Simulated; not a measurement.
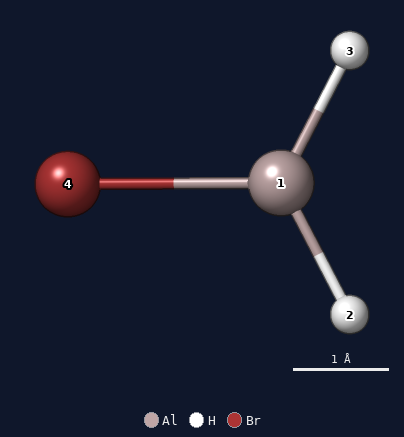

*The structure as given in the input (ball-and-stick view, seen on its broad side; atoms are numbered from 1 in the order of the input). Sticks mark near contacts.*

## Molecular dynamics, with input and output: AlH2Br

- system: AlH2Br
- method: RKS r2SCAN-d3bj/6-31G*

The geometry comes from this level: B3LYP-D4/def2-TZVP. Figures and captions count atoms from 1; the log counts them from 0 in places.

**The program's output**
```
Warning: the engine holds no damping parameters fitted to this dispersion correction and functional, so the run takes those fitted to r2scan beside the three-body term, which d3bj leaves out (hamiltonian.dispersion, under Limitations)
Functional definition: r2SCAN
  name "r2SCAN"
  cite "Furness, Kaplan, Ning, Perdew & Sun, J. Phys. Chem. Lett. 11, 8208 (2020) doi:10.1021/acs.jpclett.0c02405"
  cite "Furness, Kaplan, Ning, Perdew & Sun, J. Phys. Chem. Lett. 11, 9248 (2020) doi:10.1021/acs.jpclett.0c03077"
  parent r2scan
  parameter k0 = 0.174
  parameter k1 = 0.065
  parameter a1 = 4.9479
  exchange = r2scan_x(k0 = k0, k1 = k1, a1 = a1)
  correlation = r2scan_c
these checks for a lower state are left out or cut short: starts
650 factors; their error is unknown
mean field evaluation 1: about -76666.6095 eV, gradient 1.2e1 eV
mean field evaluation 2: about -76666.9051 eV, gradient 8.8e0 eV
mean field evaluation 4: about -76667.1246 eV, gradient 2.5e-1 eV
mean field evaluation 8: about -76667.1076 eV, gradient 5.8e-3 eV
mean field -76667.10764425 eV, -2817.4642390940 hartree, gradient 2.7e-5 eV, S^2 0.000000; 0 other end points of the search recorded, 0 dependent functions left out
the calculation of the forces begins
reference -76667.10765571 eV, -2817.4642395154 hartree; 25, 25 occupied and 33, 33 virtual orbitals, 650 factors
md step     0: t =     0.00 fs  T =   225.0 K  F+E_penalty+E_count = -76667.12277552 eV  E_kin = 0.116334 eV  (21 SCF iters)
these checks for a lower state are left out or cut short: starts, cluster_reference, orbital_swaps, neighbouring_geometries, increment
650 factors; their error is unknown
mean field evaluation 16: about -76667.1088 eV, gradient 1.0e-1 eV
mean field -76667.10876701 eV, -2817.4642803547 hartree, gradient 1.1e-5 eV, S^2 0.000000; 0 other end points of the search recorded, 0 dependent functions left out
[... from here on the field's lines of each further geometry are left out, up to the last ...]
md step     1: t =     0.50 fs  T =   224.8 K  F+E_penalty+E_count = -76667.12389845 eV  E_kin = 0.116214 eV  (28 SCF iters)
md step     2: t =     1.00 fs  T =   206.1 K  F+E_penalty+E_count = -76667.12082033 eV  E_kin = 0.106538 eV  (27 SCF iters)
md step     3: t =     1.50 fs  T =   208.0 K  F+E_penalty+E_count = -76667.11412336 eV  E_kin = 0.107555 eV  (27 SCF iters)
md step     4: t =     2.00 fs  T =   174.3 K  F+E_penalty+E_count = -76667.10469889 eV  E_kin = 0.090102 eV  (27 SCF iters)
md step     5: t =     2.50 fs  T =   138.3 K  F+E_penalty+E_count = -76667.09394406 eV  E_kin = 0.071521 eV  (27 SCF iters)
md step     6: t =     3.00 fs  T =   113.2 K  F+E_penalty+E_count = -76667.08276080 eV  E_kin = 0.058550 eV  (27 SCF iters)
md step     7: t =     3.50 fs  T =   106.2 K  F+E_penalty+E_count = -76667.07205656 eV  E_kin = 0.054901 eV  (27 SCF iters)
md step     8: t =     4.00 fs  T =    82.9 K  F+E_penalty+E_count = -76667.06293767 eV  E_kin = 0.042839 eV  (21 SCF iters)
md step     9: t =     4.50 fs  T =    52.5 K  F+E_penalty+E_count = -76667.05644835 eV  E_kin = 0.027131 eV  (21 SCF iters)
md step    10: t =     5.00 fs  T =    61.0 K  F+E_penalty+E_count = -76667.05337185 eV  E_kin = 0.031516 eV  (21 SCF iters)
md step    11: t =     5.50 fs  T =    71.6 K  F+E_penalty+E_count = -76667.05328173 eV  E_kin = 0.037000 eV  (21 SCF iters)
md step    12: t =     6.00 fs  T =    76.3 K  F+E_penalty+E_count = -76667.05558213 eV  E_kin = 0.039426 eV  (21 SCF iters)
md step    13: t =     6.50 fs  T =    95.1 K  F+E_penalty+E_count = -76667.05940060 eV  E_kin = 0.049192 eV  (21 SCF iters)
md step    14: t =     7.00 fs  T =   109.2 K  F+E_penalty+E_count = -76667.06489846 eV  E_kin = 0.056455 eV  (21 SCF iters)
the calculation of the forces begins
reference -76667.05683319 eV, -2817.4623718222 hartree; 25, 25 occupied and 33, 33 virtual orbitals, 650 factors
these checks for a lower state are left out or cut short: starts
650 factors; their error is unknown
mean field -76667.05682178 eV, -2817.4623714027 hartree, gradient 9.3e-6 eV, S^2 0.000000; 0 other end points of the search recorded, 0 dependent functions left out
the calculation of the forces begins
reference -76667.05683319 eV, -2817.4623718222 hartree; 25, 25 occupied and 33, 33 virtual orbitals, 650 factors
md step    15: t =     7.50 fs  T =   118.9 K  F+E_penalty+E_count = -76667.07198115 eV  E_kin = 0.061460 eV  (11 SCF iters)
```

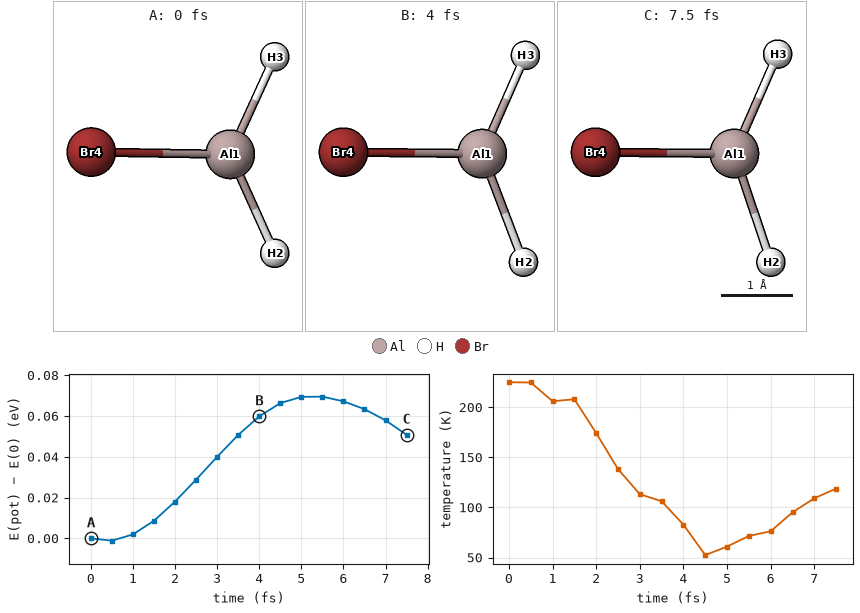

*Frames of the molecular dynamics (ball-and-stick, seen at a tilt) above the curves, on which the letters mark them.*

The trajectory kept here has 16 frames over 7.5 fs. The temperature starts at 225 K, ranges from 52 to 225 K and averages 83 K over the second half. The potential energy ends 0.051 eV above its first value. After an unweighted best fit of the last frame on the first, the root-mean-square displacement is 0.07 Å.

```
Total energy: -76667.07199257 eV, -2817.4629289191 hartree
Atom 0 at     0.099702     0.171953     0.001106 Å, force     0.729693    -0.182288    -0.171172 eV/Å
Atom 1 at     1.733062    -0.085128    -0.002212 Å, force    -0.827206     0.340491     0.054371 eV/Å
Atom 2 at    -0.726483     1.536171    -0.111720 Å, force     0.200036    -0.165929     0.078129 eV/Å
Atom 3 at    -1.065250    -1.765972     0.010553 Å, force    -0.102523     0.007726     0.038672 eV/Å
Dipole moment:     0.140078     0.311069     0.028719 e Å
Checks for a lower state left out: starts
```

**Trajectory as extended XYZ (Å, eV, eV/Å), 16 frames, from step=0 to step=15**
```
4
Properties=species:S:1:pos:R:3:forces:R:3 step=0 time_fs=0.0 energy=-76667.12278 temperature=225.0
Al    0.1044    0.1743   -0.0008   -0.1128  -0.1883   0.0009
H     1.6712    0.0840    0.0137    0.1847  -0.0283   0.0019
H    -0.7151    1.5127   -0.0213   -0.1122   0.1494  -0.0025
Br   -1.0604   -1.7711    0.0085    0.0402   0.0672  -0.0003
4
Properties=species:S:1:pos:R:3:forces:R:3 step=1 time_fs=0.5 energy=-76667.12390 temperature=224.8
Al    0.1037    0.1739   -0.0005    0.1304  -0.2267  -0.0086
H     1.6864    0.0678    0.0125   -0.0532   0.0099   0.0043
H    -0.7156    1.5117   -0.0275   -0.1029   0.1589   0.0016
Br   -1.0604   -1.7708    0.0085    0.0257   0.0580   0.0027
4
Properties=species:S:1:pos:R:3:forces:R:3 step=2 time_fs=1.0 energy=-76667.12082 temperature=206.1
Al    0.1031    0.1736   -0.0002    0.3523  -0.2674  -0.0179
H     1.7012    0.0521    0.0118   -0.2707   0.0494   0.0069
H    -0.7165    1.5104   -0.0337   -0.0939   0.1691   0.0054
Br   -1.0605   -1.7704    0.0085    0.0123   0.0489   0.0057
4
Properties=species:S:1:pos:R:3:forces:R:3 step=3 time_fs=1.5 energy=-76667.11412 temperature=208.0
Al    0.1024    0.1733    0.0001    0.5521  -0.3113  -0.0266
H     1.7152    0.0366    0.0114   -0.4669   0.0902   0.0094
H    -0.7177    1.5090   -0.0399   -0.0852   0.1799   0.0088
Br   -1.0607   -1.7700    0.0085    0.0000   0.0412   0.0084
4
Properties=species:S:1:pos:R:3:forces:R:3 step=4 time_fs=2.0 energy=-76667.10470 temperature=174.3
Al    0.1017    0.1731    0.0005    0.7247  -0.3462  -0.0360
H     1.7284    0.0218    0.0110   -0.6417   0.1302   0.0122
H    -0.7193    1.5082   -0.0463   -0.0718   0.1814   0.0126
Br   -1.0611   -1.7696    0.0086   -0.0111   0.0346   0.0112
4
Properties=species:S:1:pos:R:3:forces:R:3 step=5 time_fs=2.5 energy=-76667.09394 temperature=138.3
Al    0.1009    0.1729    0.0009    0.8640  -0.3647  -0.0472
H     1.7401    0.0091    0.0102   -0.7890   0.1659   0.0158
H    -0.7210    1.5084   -0.0529   -0.0537   0.1708   0.0171
Br   -1.0614   -1.7693    0.0086   -0.0213   0.0281   0.0142
4
Properties=species:S:1:pos:R:3:forces:R:3 step=6 time_fs=3.0 energy=-76667.08276 temperature=113.2
Al    0.1003    0.1728    0.0012    0.9740  -0.3731  -0.0605
H     1.7504   -0.0020    0.0085   -0.9111   0.1971   0.0206
H    -0.7222    1.5095   -0.0594   -0.0333   0.1522   0.0224
Br   -1.0618   -1.7689    0.0087   -0.0296   0.0238   0.0175
4
Properties=species:S:1:pos:R:3:forces:R:3 step=7 time_fs=3.5 energy=-76667.07206 temperature=106.2
Al    0.0998    0.1727    0.0015    1.0522  -0.3687  -0.0742
H     1.7588   -0.0128    0.0067   -1.0082   0.2263   0.0254
H    -0.7235    1.5117   -0.0655   -0.0066   0.1217   0.0282
Br   -1.0622   -1.7685    0.0087   -0.0375   0.0207   0.0206
4
Properties=species:S:1:pos:R:3:forces:R:3 step=8 time_fs=4.0 energy=-76667.06294 temperature=82.9
Al    0.0994    0.1727    0.0019    1.0979  -0.3508  -0.0872
H     1.7648   -0.0234    0.0056   -1.0781   0.2529   0.0295
H    -0.7248    1.5151   -0.0713    0.0258   0.0795   0.0344
Br   -1.0626   -1.7680    0.0087   -0.0455   0.0184   0.0233
4
Properties=species:S:1:pos:R:3:forces:R:3 step=9 time_fs=4.5 energy=-76667.05645 temperature=52.5
Al    0.0992    0.1727    0.0022    1.1139  -0.3258  -0.1006
H     1.7683   -0.0323    0.0047   -1.1197   0.2742   0.0337
H    -0.7260    1.5186   -0.0771    0.0582   0.0349   0.0410
Br   -1.0629   -1.7677    0.0089   -0.0524   0.0167   0.0259
4
Properties=species:S:1:pos:R:3:forces:R:3 step=10 time_fs=5.0 energy=-76667.05337 temperature=61.0
Al    0.0991    0.1726    0.0024    1.0997  -0.2979  -0.1139
H     1.7685   -0.0407    0.0034   -1.1300   0.2917   0.0379
H    -0.7273    1.5220   -0.0828    0.0896  -0.0087   0.0477
Br   -1.0631   -1.7674    0.0091   -0.0593   0.0149   0.0284
4
Properties=species:S:1:pos:R:3:forces:R:3 step=11 time_fs=5.5 energy=-76667.05328 temperature=71.6
Al    0.0990    0.1725    0.0025    1.0611  -0.2682  -0.1258
H     1.7657   -0.0499    0.0024   -1.1127   0.3079   0.0413
H    -0.7283    1.5254   -0.0881    0.1199  -0.0513   0.0540
Br   -1.0635   -1.7670    0.0093   -0.0683   0.0115   0.0305
4
Properties=species:S:1:pos:R:3:forces:R:3 step=12 time_fs=6.0 energy=-76667.05558 temperature=76.3
Al    0.0989    0.1723    0.0022    1.0049  -0.2389  -0.1361
H     1.7603   -0.0592    0.0015   -1.0726   0.3216   0.0440
H    -0.7291    1.5284   -0.0933    0.1469  -0.0887   0.0598
Br   -1.0637   -1.7666    0.0096   -0.0791   0.0060   0.0323
4
Properties=species:S:1:pos:R:3:forces:R:3 step=13 time_fs=6.5 energy=-76667.05940 temperature=95.1
Al    0.0990    0.1721    0.0018    0.9324  -0.2153  -0.1478
H     1.7532   -0.0684    0.0003   -1.0143   0.3328   0.0474
H    -0.7293    1.5312   -0.0993    0.1703  -0.1212   0.0661
Br   -1.0641   -1.7663    0.0099   -0.0883   0.0037   0.0344
4
Properties=species:S:1:pos:R:3:forces:R:3 step=14 time_fs=7.0 energy=-76667.06490 temperature=109.2
Al    0.0992    0.1720    0.0015    0.8405  -0.1957  -0.1605
H     1.7441   -0.0772   -0.0012   -0.9335   0.3396   0.0512
H    -0.7285    1.5338   -0.1057    0.1891  -0.1484   0.0726
Br   -1.0646   -1.7661    0.0102   -0.0960   0.0045   0.0367
4
Properties=species:S:1:pos:R:3:forces:R:3 step=15 time_fs=7.5 energy=-76667.07198 temperature=118.9
Al    0.0997    0.1720    0.0011    0.7297  -0.1823  -0.1712
H     1.7331   -0.0851   -0.0022   -0.8272   0.3405   0.0544
H    -0.7265    1.5362   -0.1117    0.2000  -0.1659   0.0781
Br   -1.0653   -1.7660    0.0106   -0.1025   0.0077   0.0387
```

This output came from the following input.

**The input**
```yaml
crystal:
  periodic: [false, false, false]
  atoms:
    - {symbol: Al, position_ang: [0.104381, 0.174329, -0.000839]}
    - {symbol: H, position_ang: [1.671188, 0.084044, 0.013675]}
    - {symbol: H, position_ang: [-0.715122, 1.512701, -0.021325]}
    - {symbol: Br, position_ang: [-1.060447, -1.771074, 0.008480]}
basis:
  gaussian: {orbitals: "6-31G*"}
hamiltonian: {xc: {name: r2SCAN}, dispersion: d3bj}
md: {timestep: 0.5 fs, n_steps: 15, ensemble: nvt_langevin, temperature: 300, initial_velocities: maxwell_boltzmann, friction: 0.01, seed: 392}
scf: {omitted_lower_state_checks: [starts]}
```

Launched with:
```bash
dft run in.yaml --threads 4 --pin off --events-out ev --progress --plain --max-ram 3916MiB
```

**Key numbers**

- outcome: finished
- mean temperature over the second half: 83 K
- trajectory: 15 steps, 7.5 fs
- ensemble: nvt_langevin
- temperature in the input: 300 K
- time step: 0.5 fs
- potential energy (last step): −76667.0720 eV
- mean-field energy (last step): −76667.0568 eV
- dispersion energy (last step): −0.0152 eV
- SCF solution under orbital rotations (last step): stable
- largest force (length of the vector) (last step): 0.896 eV/Å
- dipole moment (last step): 1.64 D
- hardware: 4 threads of Arm Neoverse V2, 23 GiB of memory available, shared host
- wall time: 10 s (CPU time 36 s)
- peak memory: 0.12 GiB

**Remarks**

Warnings of the run: the dispersion correction has no parameters fitted for this combination and takes those fitted for r2SCAN with other terms. So short a trajectory is not equilibrated. The logged temperature at the start can lie below the typed one, since it is counted over all degrees of freedom. The temperature stays far from the 300 K of the thermostat over the second half: the run isn't equilibrated.
